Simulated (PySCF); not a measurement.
# [NO2]+ (SMILES O=[N+]=O) at SVWN5/STO-6G

Aim: the vertical ionisation energy of [NO2]+ at SVWN5/STO-6G, from 2 runs. The job is set up through a Python script.

The results are computed with PySCF 2.14.0.

### 1 The structure to begin with

[NO2]+: 3 atoms, total charge +1, spin state singlet. As SMILES, `O=[N+]=O`. The shape is that of a PBE0-D4/def2-TZVP optimisation.

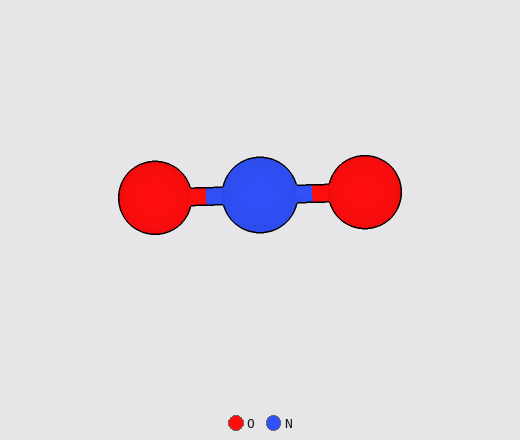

The structure, seen from a chosen angle (oxygen red, nitrogen blue).

### 2 A single-point energy at SVWN5/STO-6G

File calc.py:

```python
# nitryl ion
from pyscf import gto, dft

molecule = gto.M(
    atom='''
O     -0.572980     0.927020    -0.209580
N     -0.000010    -0.000010     0.000000
O      0.572990    -0.927010     0.209580
''',
    verbose=4,
    charge=1,
    basis='sto-6g',
    max_memory=1860,
)

mf = dft.RKS(molecule, xc='svwn')
mf.grids.level = 5
mf.conv_tol = 1e-10
mf.kernel()
if not mf.converged:
    mf = mf.newton().run(mf.mo_coeff, mf.mo_occ)

energy = mf.e_tot
print('Final energy', energy)
```

Run with:

```console
$ OMP_NUM_THREADS=1 python calc.py
```

The log of the run:

```text
PySCF version 2.14.0

[INPUT] num. atoms = 3
[INPUT] num. electrons = 22
[INPUT] charge = 1
[INPUT] spin (= nelec alpha-beta = 2S) = 0
[INPUT] symmetry False subgroup None
[INPUT] Mole.unit = angstrom
[INPUT] Symbol           X                Y                Z      unit          X                Y                Z       unit  Magmom
[INPUT]  1 O     -0.572980000000   0.927020000000  -0.209580000000 AA   -1.082775274853   1.751813911994  -0.396048801186 Bohr   0.0
[INPUT]  2 N     -0.000010000000  -0.000010000000   0.000000000000 AA   -0.000018897261  -0.000018897261   0.000000000000 Bohr   0.0
[INPUT]  3 O      0.572990000000  -0.927010000000   0.209580000000 AA    1.082794172115  -1.751795014733   0.396048801186 Bohr   0.0

nuclear repulsion = 68.6641622036056
number of shells = 9
number of NR pGTOs = 90
number of NR cGTOs = 15
basis = sto-6g
ecp = {}

******** <class 'pyscf.dft.rks.RKS'> ********
method = RKS
initial guess = minao
damping factor = 0
level_shift factor = 0
DIIS = <class 'pyscf.scf.diis.CDIIS'>
diis_start_cycle = 1
diis_space = 8
diis_damp = 0
SCF conv_tol = 1e-10
SCF conv_tol_grad = None
SCF max_cycles = 50
direct_scf = True
direct_scf_tol = 1e-13
XC library pyscf.dft.libxc version 7.0.0
    S. Lehtola, C. Steigemann, M. J.T. Oliveira, and M. A.L. Marques.,  SoftwareX 7, 1–5 (2018)
XC functionals = svwn
    P. A. M. Dirac.,  Math. Proc. Cambridge Philos. Soc. 26, 376 (1930)
    F. Bloch.,  Z. Phys. 57, 545 (1929)
    S. H. Vosko, L. Wilk, and M. Nusair.,  Can. J. Phys. 58, 1200 (1980)
radial grids:
    Treutler-Ahlrichs [JCP 102, 346 (1995); DOI:10.1063/1.469408] (M4) radial grids

becke partition: Becke, JCP 88, 2547 (1988); DOI:10.1063/1.454033
pruning grids: <function nwchem_prune>
grids dens level: 5
symmetrized grids: False
atomic radii adjust function: <function treutler_atomic_radii_adjust>
small_rho_cutoff = 0
Set gradient conv threshold to 1e-05
Initial guess from minao.
tot grids = 128072
init E= -203.868647347523
  HOMO = -0.329749385841017  LUMO = 0.00206143319341107  gap/eV = 9.02903
cycle= 1 E= -202.111353091371  delta_E= 1.76  |g|= 0.954  |ddm|= 3.03
  HOMO = -0.625574061600955  LUMO = -0.451356795033797  gap/eV = 4.74069
cycle= 2 E= -201.693738767758  delta_E= 0.418  |g|=  1.5  |ddm|= 3.08
  HOMO = -0.700709802457476  LUMO = -0.441358112856895  gap/eV = 7.05732
cycle= 3 E= -202.348184040885  delta_E= -0.654  |g|= 0.0603  |ddm|= 2.08
  HOMO = -0.702972337435189  LUMO = -0.448318689195045  gap/eV = 6.92948
cycle= 4 E= -202.349050426196  delta_E= -0.000866  |g|= 0.00457  |ddm|= 0.053
  HOMO = -0.703336543383643  LUMO = -0.448723176028486  gap/eV = 6.92838
cycle= 5 E= -202.349019175457  delta_E= 3.13e-05  |g|= 0.0124  |ddm|= 0.0149
  HOMO = -0.703356439980708  LUMO = -0.44875575033802  gap/eV = 6.92804
cycle= 6 E= -202.349056078581  delta_E= -3.69e-05  |g|= 0.000733  |ddm|= 0.0112
  HOMO = -0.703319014022322  LUMO = -0.448764228131164  gap/eV = 6.92679
cycle= 7 E= -202.349056207068  delta_E= -1.28e-07  |g|= 3.35e-05  |ddm|= 0.000635
  HOMO = -0.703317715898178  LUMO = -0.448764822159755  gap/eV = 6.92674
cycle= 8 E= -202.349056207341  delta_E= -2.73e-10  |g|= 2.63e-07  |ddm|= 3.62e-05
  HOMO = -0.703317706252924  LUMO = -0.448764830563844  gap/eV = 6.92674
cycle= 9 E= -202.349056207341  delta_E= 5.68e-14  |g|= 6.76e-09  |ddm|= 2.59e-07
  HOMO = -0.703317706658949  LUMO = -0.44876483038039  gap/eV = 6.92674
Extra cycle  E= -202.349056207341  delta_E= -2.84e-13  |g|= 7.04e-09  |ddm|= 2.64e-08
converged SCF energy = -202.349056207341
Final energy -202.3490562073411
```

Wall time 0.99 s (1 thread of AMD EPYC 9R45 (Zen 5), shared host); peak memory 0.14 GiB.

### 3 Doublet [NO2]2+, same level

File job.py:

```python
from pyscf import gto, dft

system = gto.Mole()
system.atom = 'O -0.572980 0.927020 -0.209580; N -0.000010 -0.000010 -0.000000; O 0.572990 -0.927010 0.209580'
system.verbose = 4
system.basis = 'sto-6g'
system.max_memory = 1860
system.charge = 2
system.spin = 1
system.build()

mf = dft.UKS(system, xc='svwn')
mf.conv_tol = 1e-10
mf.grids.level = 5
mf.kernel()
if not mf.converged:
    mf = mf.newton().run(mf.mo_coeff, mf.mo_occ)

e_tot = mf.e_tot
print('Final energy', e_tot)
```

Run with:

```console
$ OMP_NUM_THREADS=1 python job.py
```

The log of the run:

```text
PySCF version 2.14.0

[INPUT] num. atoms = 3
[INPUT] num. electrons = 21
[INPUT] charge = 2
[INPUT] spin (= nelec alpha-beta = 2S) = 1
[INPUT] symmetry False subgroup None
[INPUT] Mole.unit = angstrom
[INPUT] Symbol           X                Y                Z      unit          X                Y                Z       unit  Magmom
[INPUT]  1 O     -0.572980000000   0.927020000000  -0.209580000000 AA   -1.082775274853   1.751813911994  -0.396048801186 Bohr   0.0
[INPUT]  2 N     -0.000010000000  -0.000010000000   0.000000000000 AA   -0.000018897261  -0.000018897261   0.000000000000 Bohr   0.0
[INPUT]  3 O      0.572990000000  -0.927010000000   0.209580000000 AA    1.082794172115  -1.751795014733   0.396048801186 Bohr   0.0

nuclear repulsion = 68.6641622036056
number of shells = 9
number of NR pGTOs = 90
number of NR cGTOs = 15
basis = sto-6g
ecp = {}

[... 52 lines left out ...]
[... the frontier-level lines of each cycle are left out ...]
[... 8 lines left out ...]
[... 11 lines left out ...]
[... 8 lines left out ...]
[... 11 lines left out ...]
[... 9 lines left out ...]
[... 11 lines left out ...]
[... 8 lines left out ...]
[... 11 lines left out ...]
[... 8 lines left out ...]
[... 11 lines left out ...]
[... 4 lines left out ...]
SCF not converged.
SCF energy = -201.410538473838 after 50 cycles  <S^2> = 0.75582366  2S+1 = 2.0058152
[... 23 lines left out ...]
    Treutler-Ahlrichs [JCP 102, 346 (1995); DOI:10.1063/1.469408] (M4) radial grids

becke partition: Becke, JCP 88, 2547 (1988); DOI:10.1063/1.454033
pruning grids: <function nwchem_prune>
grids dens level: 5
symmetrized grids: False
atomic radii adjust function: <function treutler_atomic_radii_adjust>
small_rho_cutoff = 0
******** <class 'pyscf.dft.uks.UKS'> Newton solver flags ********
SCF tol = 1e-10
conv_tol_grad = None
max. SCF cycles = 50
direct_scf = True
direct_scf_tol = 1e-13
max_cycle_inner = 12
max_stepsize = 0.05
ah_start_tol = 1e+09
ah_level_shift = 0
ah_conv_tol = 1e-12
ah_lindep = 1e-14
ah_start_cycle = 1
ah_max_cycle = 40
ah_grad_trust_region = 2.5
kf_interval = 4
kf_trust_region = 5
canonicalization = True
Set conv_tol_grad to 1e-05
Initial guess E= -201.410538473838  |g|= 0.0130507
macro= 0  E= -201.410909762962  delta_E= -0.000371289  |g|= 4.64286e-05  2 KF 8 JK
macro= 1  E= -201.410909762962  delta_E= 1.13687e-13  |g|= 9.10887e-07  1 KF 2 JK
Canonicalize SCF orbitals
macro X = 2  E=-201.410909762962  |g|= 9.10887e-07  total 4 KF 13 JK


converged SCF energy = -201.410909762962  <S^2> = 0.75693213  2S+1 = 2.0069202
Final energy -201.41090976296238
```

Wall time 4.8 s (1 thread of AMD EPYC 9R45 (Zen 5), shared host); peak memory 0.15 GiB.

### 4 Outcome

Level: SVWN5/STO-6G.

| quantity | value |
| --- | --- |
| singlet [NO2]+: total energy | -202.34906 Eh |
| singlet [NO2]+: HOMO energy | -19.14 eV |
| singlet [NO2]+: LUMO energy | -12.21 eV |
| singlet [NO2]+: HOMO–LUMO gap | 6.93 eV |
| doublet [NO2]2+: total energy | -201.41091 Eh |
| doublet [NO2]2+: HOMO energy (highest over α and β) | -31.82 eV |
| doublet [NO2]2+: ⟨S²⟩ | 0.757 |
| vertical ionisation energy (to the doublet dication) | 25.528 eV |

The vertical ionisation energy comes to 25.53 eV (589 kcal/mol). The negative HOMO energy of the first species, 19.14 eV, lies 6.39 eV below that difference.
